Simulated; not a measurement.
**C$_{2}$H$_{3}$NSi: geometry relaxation**

- system: C$_{2}$H$_{3}$NSi
- method: RKS PBE0-D4/def2-TZVP

Figures and captions count atoms from 1; the log counts them from 0 in places.

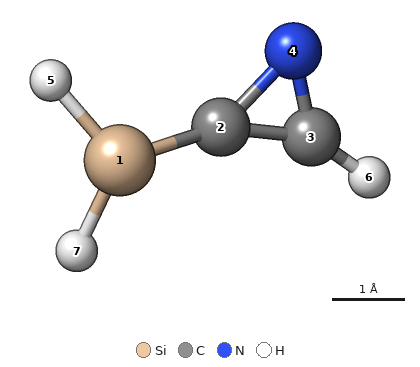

Fig. 1: The starting structure (ball-and-stick view, seen at an oblique angle; atoms are numbered from 1 in the order of the input).

Input
```yaml
crystal:
  periodic: [false, false, false]
  atoms:
    - {symbol: Si, position_ang: [0.801985, 0.406038, 0.044665]}
    - {symbol: C, position_ang: [-0.671834, -0.358835, -0.532190]}
    - {symbol: C, position_ang: [-1.960194, -0.435338, -1.082877]}
    - {symbol: N, position_ang: [-1.739025, -1.347885, -0.202682]}
    - {symbol: H, position_ang: [1.737208, -0.541358, 0.734318]}
    - {symbol: H, position_ang: [-2.770014, -0.108131, -1.753973]}
    - {symbol: H, position_ang: [1.434667, 1.265022, -1.009065]}
basis:
  gaussian: {orbitals: def2-TZVP}
hamiltonian: {xc: pbe0, dispersion: d4}
relax: {f_tol: 0.005, max_steps: 200}
```

Run on 2 threads of Arm Neoverse V1, 95 GiB of memory available, shared host.

Command:
```bash
dft run in.yaml --threads 2 --pin off --events-out ev --progress --plain --max-ram 4352MiB
```

The program's output
```
Functional definition: PBE0
  name "PBE0"
  cite "Adamo & Barone, J. Chem. Phys. 110, 6158 (1999) doi:10.1063/1.478522"
  cite "Perdew, Burke & Ernzerhof, Phys. Rev. Lett. 77, 3865 (1996) doi:10.1103/PhysRevLett.77.3865"
  parent pbe
  parameter a = 0.25
  parameter kappa = 0.804
  parameter beta = 0.06672455060314922
  exchange = (1 - a)*pbe_x(kappa = kappa, mu = beta*pi^2/3) + a*exact_x
  correlation = pbe_c(beta = beta)
915 factors; their error is unknown
mean field evaluation 1: about -11472.1304 eV, gradient 5.4e1 eV
mean field evaluation 2: about -11451.7172 eV, gradient 9.8e1 eV
mean field evaluation 4: about -11479.6210 eV, gradient 1.3e1 eV
mean field evaluation 8: about -11479.9823 eV, gradient 1.2e-1 eV
mean field evaluation 16: about -11480.0182 eV, gradient 8.4e-4 eV
mean field -11480.01820441 eV, -421.8828875762 hartree, gradient 2.5e-5 eV, S^2 0.000000; 0 other end points of the search recorded, 0 dependent functions left out
the calculation of the forces begins
reference -11480.01823241 eV, -421.8828886052 hartree; 18, 18 occupied and 130, 130 virtual orbitals, 915 factors
relax step   1: F+E_penalty+E_count = -11480.13858653 eV  Δ(F+E_penalty+E_count) = +0.000e0 eV  max|allowed force component| = 1.274e0 eV/Å  Δτ_max = 0.0000 Å  (29 SCF iters, accepted)
these checks for a lower state are left out or cut short: starts, cluster_reference, orbital_swaps, neighbouring_geometries, increment
915 factors; their error is unknown
mean field -11480.05700582 eV, -421.8843135018 hartree, gradient 9.7e-6 eV, S^2 0.000000; 0 other end points of the search recorded, 0 dependent functions left out
the calculation of the forces begins
reference -11480.05703373 eV, -421.8843145274 hartree; 18, 18 occupied and 130, 130 virtual orbitals, 915 factors
relax step   2: F+E_penalty+E_count = -11480.17795784 eV  Δ(F+E_penalty+E_count) = -3.937e-2 eV  max|allowed force component| = 5.057e-1 eV/Å  Δτ_max = 0.0270 Å  (36 SCF iters, accepted)
these checks for a lower state are left out or cut short: starts, cluster_reference, orbital_swaps, neighbouring_geometries, increment
915 factors; their error is unknown
mean field evaluation 32: about -11480.0637 eV, gradient 9.4e-6 eV
mean field -11480.06369962 eV, -421.8845594945 hartree, gradient 9.6e-6 eV, S^2 0.000000; 0 other end points of the search recorded, 0 dependent functions left out
the calculation of the forces begins
reference -11480.06372754 eV, -421.8845605206 hartree; 18, 18 occupied and 130, 130 virtual orbitals, 915 factors
relax step   3: F+E_penalty+E_count = -11480.18495814 eV  Δ(F+E_penalty+E_count) = -7.000e-3 eV  max|allowed force component| = 1.152e-1 eV/Å  Δτ_max = 0.0134 Å  (36 SCF iters, accepted)
these checks for a lower state are left out or cut short: starts, cluster_reference, orbital_swaps, neighbouring_geometries, increment
915 factors; their error is unknown
mean field -11480.06531140 eV, -421.8846187263 hartree, gradient 1.1e-5 eV, S^2 0.000000; 0 other end points of the search recorded, 0 dependent functions left out
the calculation of the forces begins
reference -11480.06533943 eV, -421.8846197564 hartree; 18, 18 occupied and 130, 130 virtual orbitals, 915 factors
relax step   4: F+E_penalty+E_count = -11480.18657495 eV  Δ(F+E_penalty+E_count) = -1.617e-3 eV  max|allowed force component| = 7.818e-2 eV/Å  Δτ_max = 0.0275 Å  (33 SCF iters, accepted)
these checks for a lower state are left out or cut short: starts, cluster_reference, orbital_swaps, neighbouring_geometries, increment
915 factors; their error is unknown
mean field -11480.06534821 eV, -421.8846200790 hartree, gradient 9.9e-6 eV, S^2 0.000000; 0 other end points of the search recorded, 0 dependent functions left out
the calculation of the forces begins
reference -11480.06537631 eV, -421.8846211117 hartree; 18, 18 occupied and 130, 130 virtual orbitals, 915 factors
relax step   5: F+E_penalty+E_count = -11480.18647668 eV  Δ(F+E_penalty+E_count) = +9.828e-5 eV  max|allowed force component| = 1.260e-1 eV/Å  Δτ_max = 0.0145 Å  (34 SCF iters, rejected (line search))
these checks for a lower state are left out or cut short: starts, cluster_reference, orbital_swaps, neighbouring_geometries, increment
915 factors; their error is unknown
mean field -11480.06569210 eV, -421.8846327167 hartree, gradient 9.7e-6 eV, S^2 0.000000; 0 other end points of the search recorded, 0 dependent functions left out
the calculation of the forces begins
reference -11480.06572017 eV, -421.8846337483 hartree; 18, 18 occupied and 130, 130 virtual orbitals, 915 factors
relax step   6: F+E_penalty+E_count = -11480.18688653 eV  Δ(F+E_penalty+E_count) = -3.116e-4 eV  max|allowed force component| = 1.447e-2 eV/Å  Δτ_max = 0.0070 Å  (35 SCF iters, accepted)
these checks for a lower state are left out or cut short: starts, cluster_reference, orbital_swaps, neighbouring_geometries, increment
915 factors; their error is unknown
mean field -11480.06577647 eV, -421.8846358171 hartree, gradient 9.9e-6 eV, S^2 0.000000; 0 other end points of the search recorded, 0 dependent functions left out
the calculation of the forces begins
reference -11480.06580458 eV, -421.8846368502 hartree; 18, 18 occupied and 130, 130 virtual orbitals, 915 factors
relax step   7: F+E_penalty+E_count = -11480.18694382 eV  Δ(F+E_penalty+E_count) = -5.730e-5 eV  max|allowed force component| = 1.654e-2 eV/Å  Δτ_max = 0.0074 Å  (34 SCF iters, accepted)
these checks for a lower state are left out or cut short: starts, cluster_reference, orbital_swaps, neighbouring_geometries, increment
915 factors; their error is unknown
mean field evaluation 64: about -11480.0655 eV, gradient 4.7e-1 eV
mean field -11480.06579937 eV, -421.8846366588 hartree, gradient 9.9e-6 eV, S^2 0.000000; 0 other end points of the search recorded, 0 dependent functions left out
the calculation of the forces begins
reference -11480.06582750 eV, -421.8846376925 hartree; 18, 18 occupied and 130, 130 virtual orbitals, 915 factors
relax step   8: F+E_penalty+E_count = -11480.18694620 eV  Δ(F+E_penalty+E_count) = -2.378e-6 eV  max|allowed force component| = 1.295e-2 eV/Å  Δτ_max = 0.0056 Å  (36 SCF iters, accepted)
these checks for a lower state are left out or cut short: starts, cluster_reference, orbital_swaps, neighbouring_geometries, increment
915 factors; their error is unknown
mean field -11480.06578574 eV, -421.8846361579 hartree, gradient 9.8e-6 eV, S^2 0.000000; 0 other end points of the search recorded, 0 dependent functions left out
the calculation of the forces begins
reference -11480.06581387 eV, -421.8846371915 hartree; 18, 18 occupied and 130, 130 virtual orbitals, 915 factors
relax step   9: F+E_penalty+E_count = -11480.18694022 eV  Δ(F+E_penalty+E_count) = +5.975e-6 eV  max|allowed force component| = 1.844e-2 eV/Å  Δτ_max = 0.0035 Å  (35 SCF iters, rejected (line search))
these checks for a lower state are left out or cut short: starts, cluster_reference, orbital_swaps, neighbouring_geometries, increment
915 factors; their error is unknown
mean field -11480.06581131 eV, -421.8846370974 hartree, gradient 9.9e-6 eV, S^2 0.000000; 0 other end points of the search recorded, 0 dependent functions left out
the calculation of the forces begins
reference -11480.06583943 eV, -421.8846381310 hartree; 18, 18 occupied and 130, 130 virtual orbitals, 915 factors
relax step  10: F+E_penalty+E_count = -11480.18696737 eV  Δ(F+E_penalty+E_count) = -2.117e-5 eV  max|allowed force component| = 3.130e-3 eV/Å  Δτ_max = 0.0017 Å  (35 SCF iters, accepted)
915 factors; their error is unknown
mean field evaluation 96: about -11480.0293 eV, gradient 3.2e-1 eV
```

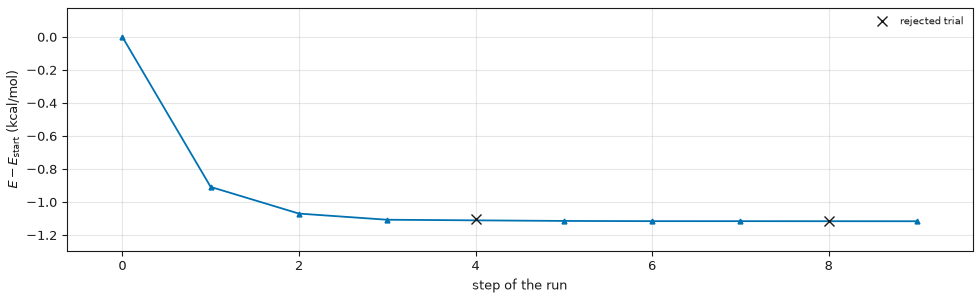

Fig. 2: Progress of the relaxation, step by step (the first geometry is step 0 here and step 1 in the log).

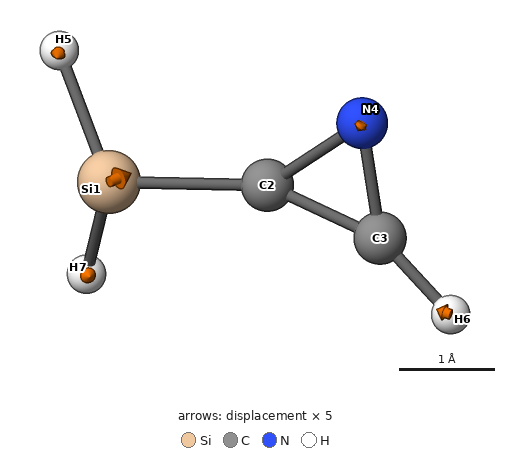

Fig. 3: The starting structure with the displacements as orange arrows, magnified 5 times (ball-and-stick view, seen at a tilt). The two geometries are laid on each other by the best rigid fit. Over 9 geometry steps the energy falls by 1.12 kcal/mol. The largest force component goes from 1.3 to 0.0031 eV/Å. The line search rejected the trial steps at points 4, 8 (counted from 0) and went back. Si1 moves most after the best rigid fit: 0.062 Å. Largest moves by element: Si 0.062 Å, H 0.035 Å, N 0.021 Å, C 0.013 Å. Distances before and after: Si1–C2 1.758 → 1.726 Å, C2–N4 1.492 → 1.467 Å, Si1–H5 1.499 → 1.478 Å, C3–N4 1.287 → 1.266 Å. Among the angles that change: C2–Si1–H5 113.5° → 115.7°. (Atoms are counted from 1 in the order of the input.)

```
mean field -11480.06581131 eV, -421.8846370974 hartree, gradient 9.9e-6 eV, S^2 0.000000; 1 other end points of the search recorded, 0 dependent functions left out
the calculation of the forces begins
reference -11480.06583943 eV, -421.8846381310 hartree; 18, 18 occupied and 130, 130 virtual orbitals, 915 factors
Total energy: -11480.18699550 eV, -421.8890905343 hartree
Atom 0 at     0.799241     0.362453     0.001276 Å, force    -0.002756     0.000310    -0.000114 eV/Å
Atom 1 at    -0.673793    -0.366412    -0.527498 Å, force    -0.000653     0.001217     0.000440 eV/Å
Atom 2 at    -1.949901    -0.432717    -1.076196 Å, force     0.003130     0.001742     0.000789 eV/Å
Atom 3 at    -1.733785    -1.328669    -0.208817 Å, force     0.000106    -0.001580    -0.000902 eV/Å
Atom 4 at     1.722637    -0.521183     0.743000 Å, force    -0.000209    -0.000556     0.000269 eV/Å
Atom 5 at    -2.739155    -0.102945    -1.738319 Å, force    -0.000364    -0.000632     0.000660 eV/Å
Atom 6 at     1.407550     1.268985    -0.995250 Å, force     0.000746    -0.000500    -0.001143 eV/Å
Dipole moment:    -0.253548     0.236846    -0.324488 e Å
```

Trajectory as extended XYZ (Å, eV, eV/Å), 10 frames, from step=1 to step=10
```
7
Properties=species:S:1:pos:R:3:forces:R:3 step=1 energy=-11480.13859
Si    0.8020    0.4060    0.0447   -0.1625  -0.2665  -0.2571
C    -0.6718   -0.3588   -0.5322   -0.4662  -0.2239   0.0670
C    -1.9602   -0.4353   -1.0829    0.2508  -0.6153   0.6711
N    -1.7390   -1.3479   -0.2027    0.2505   1.2742  -0.9521
H     1.7372   -0.5414    0.7343   -0.2206   0.2072  -0.1530
H    -2.7700   -0.1081   -1.7540    0.5008  -0.1852   0.4011
H     1.4347    1.2650   -1.0091   -0.1527  -0.1904   0.2231
7
Properties=species:S:1:pos:R:3:forces:R:3 step=2 energy=-11480.17796
Si    0.7931    0.4024    0.0406   -0.1356  -0.1486  -0.1419
C    -0.6678   -0.3604   -0.5353   -0.1960  -0.1301   0.1238
C    -1.9481   -0.4339   -1.0791    0.0606  -0.2115   0.2209
N    -1.7294   -1.3364   -0.2082    0.2099   0.5057  -0.3395
H     1.7167   -0.5368    0.7254   -0.0471   0.0619  -0.0250
H    -2.7478   -0.1072   -1.7387    0.1413  -0.0420   0.0970
H     1.4160    1.2518   -1.0064   -0.0331  -0.0355   0.0647
7
Properties=species:S:1:pos:R:3:forces:R:3 step=3 energy=-11480.18496
Si    0.7892    0.3931    0.0318   -0.0375  -0.0522  -0.0622
C    -0.6684   -0.3619   -0.5353    0.0376  -0.0143   0.1152
C    -1.9447   -0.4315   -1.0757   -0.0757   0.0091  -0.0784
N    -1.7219   -1.3292   -0.2113    0.0745   0.0166   0.0161
H     1.7098   -0.5339    0.7267    0.0079   0.0104   0.0100
H    -2.7391   -0.1074   -1.7336   -0.0123   0.0177  -0.0123
H     1.4079    1.2502   -1.0044    0.0056   0.0127   0.0116
7
Properties=species:S:1:pos:R:3:forces:R:3 step=4 energy=-11480.18657
Si    0.7942    0.3742    0.0125    0.0721   0.0153   0.0074
C    -0.6715   -0.3628   -0.5261   -0.0782  -0.0227  -0.0282
C    -1.9466   -0.4325   -1.0767    0.0204  -0.0320   0.0496
N    -1.7267   -1.3269   -0.2068   -0.0233   0.0316  -0.0476
H     1.7150   -0.5305    0.7339    0.0057   0.0166   0.0046
H    -2.7369   -0.1056   -1.7392    0.0017  -0.0061   0.0033
H     1.4052    1.2637   -0.9994    0.0016  -0.0028   0.0109
7
Properties=species:S:1:pos:R:3:forces:R:3 step=5 energy=-11480.18648 accepted=F
Si    0.8004    0.3641    0.0040   -0.0800   0.0037  -0.0384
C    -0.6751   -0.3632   -0.5263    0.0014   0.0002  -0.0098
C    -1.9528   -0.4353   -1.0747    0.0669   0.1260  -0.0711
N    -1.7310   -1.3300   -0.2096   -0.0127  -0.0751   0.0673
H     1.7222   -0.5218    0.7418    0.0186  -0.0208   0.0141
H    -2.7384   -0.1013   -1.7404    0.0021  -0.0361   0.0337
H     1.4075    1.2671   -0.9966    0.0037   0.0021   0.0042
7
Properties=species:S:1:pos:R:3:forces:R:3 step=6 energy=-11480.18689
Si    0.7967    0.3699    0.0082    0.0024  -0.0083  -0.0037
C    -0.6734   -0.3641   -0.5275    0.0076   0.0049   0.0017
C    -1.9491   -0.4329   -1.0762    0.0132   0.0012   0.0077
N    -1.7297   -1.3279   -0.2081   -0.0145  -0.0027  -0.0078
H     1.7189   -0.5262    0.7378   -0.0004   0.0078   0.0005
H    -2.7383   -0.1048   -1.7388   -0.0091  -0.0029  -0.0005
H     1.4076    1.2656   -0.9973    0.0006  -0.0001   0.0021
7
Properties=species:S:1:pos:R:3:forces:R:3 step=7 energy=-11480.18694
Si    0.7983    0.3652    0.0034   -0.0019  -0.0022  -0.0011
C    -0.6738   -0.3654   -0.5279    0.0096   0.0057  -0.0042
C    -1.9501   -0.4326   -1.0760    0.0135  -0.0015   0.0041
N    -1.7307   -1.3302   -0.2108   -0.0165   0.0006  -0.0003
H     1.7207   -0.5216    0.7433   -0.0006   0.0007  -0.0032
H    -2.7402   -0.1023   -1.7368   -0.0021  -0.0042   0.0016
H     1.4086    1.2665   -0.9971   -0.0020   0.0009   0.0032
7
Properties=species:S:1:pos:R:3:forces:R:3 step=8 energy=-11480.18695
Si    0.7997    0.3613    0.0008   -0.0120   0.0010  -0.0049
C    -0.6741   -0.3668   -0.5274    0.0116   0.0082   0.0022
C    -1.9501   -0.4330   -1.0766    0.0028   0.0114  -0.0003
N    -1.7348   -1.3277   -0.2078   -0.0036  -0.0129   0.0009
H     1.7240   -0.5210    0.7428   -0.0022  -0.0016   0.0009
H    -2.7391   -0.1031   -1.7392    0.0022  -0.0032   0.0028
H     1.4071    1.2699   -0.9944    0.0012  -0.0029  -0.0017
7
Properties=species:S:1:pos:R:3:forces:R:3 step=9 energy=-11480.18694 accepted=F
Si    0.7982    0.3637    0.0018    0.0055  -0.0001   0.0050
C    -0.6740   -0.3660   -0.5276   -0.0184  -0.0095  -0.0042
C    -1.9501   -0.4330   -1.0760    0.0073  -0.0006   0.0045
N    -1.7339   -1.3294   -0.2091    0.0098   0.0094  -0.0027
H     1.7222   -0.5204    0.7414    0.0026  -0.0080   0.0090
H    -2.7394   -0.1032   -1.7380   -0.0034   0.0006  -0.0022
H     1.4098    1.2678   -0.9943   -0.0033   0.0082  -0.0095
7
Properties=species:S:1:pos:R:3:forces:R:3 step=10 energy=-11480.18697
Si    0.7992    0.3625    0.0013   -0.0028   0.0003  -0.0001
C    -0.6738   -0.3664   -0.5275   -0.0007   0.0012   0.0004
C    -1.9499   -0.4327   -1.0762    0.0031   0.0017   0.0008
N    -1.7338   -1.3287   -0.2088    0.0001  -0.0016  -0.0009
H     1.7226   -0.5212    0.7430   -0.0002  -0.0006   0.0003
H    -2.7392   -0.1029   -1.7383   -0.0004  -0.0006   0.0007
H     1.4076    1.2690   -0.9952    0.0007  -0.0005  -0.0011
```

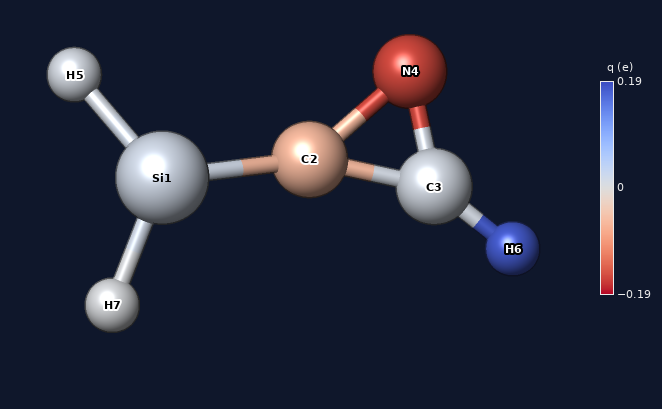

Fig. 4: Mulliken charges, as the colour of each atom (ball-and-stick view, seen at a tilt; atoms are numbered from 1 in the order of the input). By element: Si +0.02, C −0.06 to +0.01, N −0.16 and H 0.00 to +0.18 e.

Key numbers

```tsv
quantity	value
outcome	converged
total energy	−11480.1870 eV
mean-field energy	−11480.0658 eV
dispersion energy	−0.1212 eV
SCF solution under orbital rotations	stable
largest force (length of the vector) at the end	0.004 eV/Å
dipole moment	2.28 D
wall time	32 s (CPU time 60 s)
peak memory	0.27 GiB
```
